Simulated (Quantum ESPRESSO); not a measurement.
# Neighbours in BaTiO₃, shell by shell

BaTiO₃, cubic, space group Pm3̄m (No. 221), with a = 4.004 Å. Cell and atoms were relaxed with PBE with D3(BJ) dispersion in Quantum ESPRESSO.

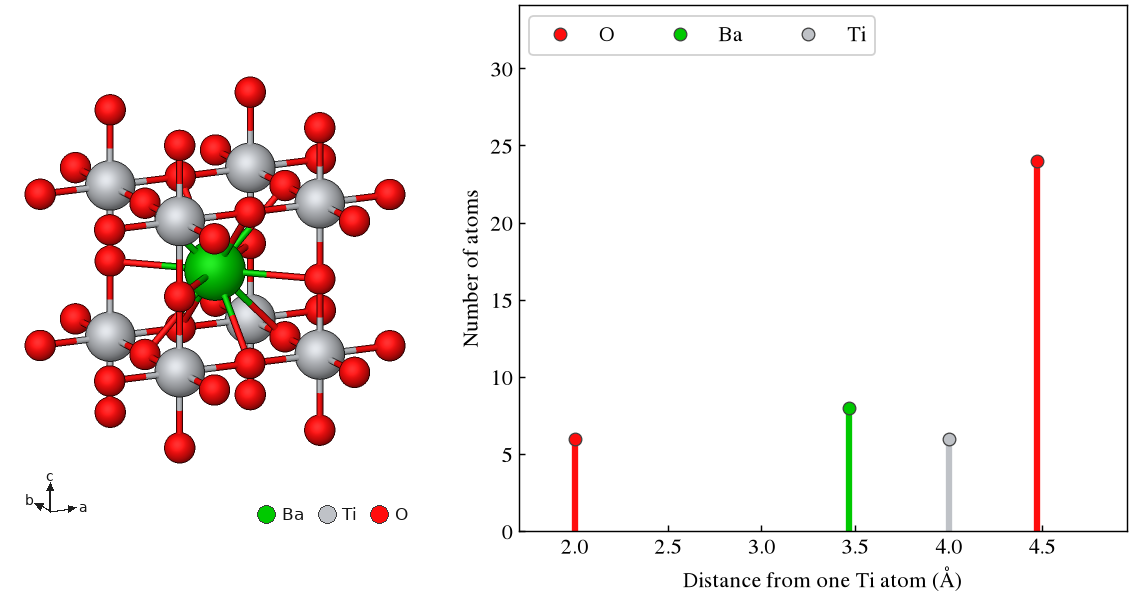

Counting outward from one Ti, the atoms come in shells: 6 O at 2.00 Å, 8 Ba at 3.47 Å, 6 Ti at 4.00 Å and 24 O at 4.48 Å. A pair distribution function has its peaks at these distances, each broadened by the atoms' motion. The nearest other Ti atoms lie 4.00 Å away, 2.00 times as far as the first shell.

```
distance (Å)  element  atoms
       2.002        O      6
       3.467       Ba      8
       4.004       Ti      6
       4.476        O     24
```

Cost of the run (Quantum ESPRESSO's pw.x, cell relaxation, PBE+D3(BJ), BaTiO3, 5 atoms, k-mesh 6×6×6, cutoff 612.3 eV): 39 s of wall time on 4 MPI ranks of Arm Neoverse V1, shared host.

[This study's Quantum ESPRESSO runs used version 7.5.]
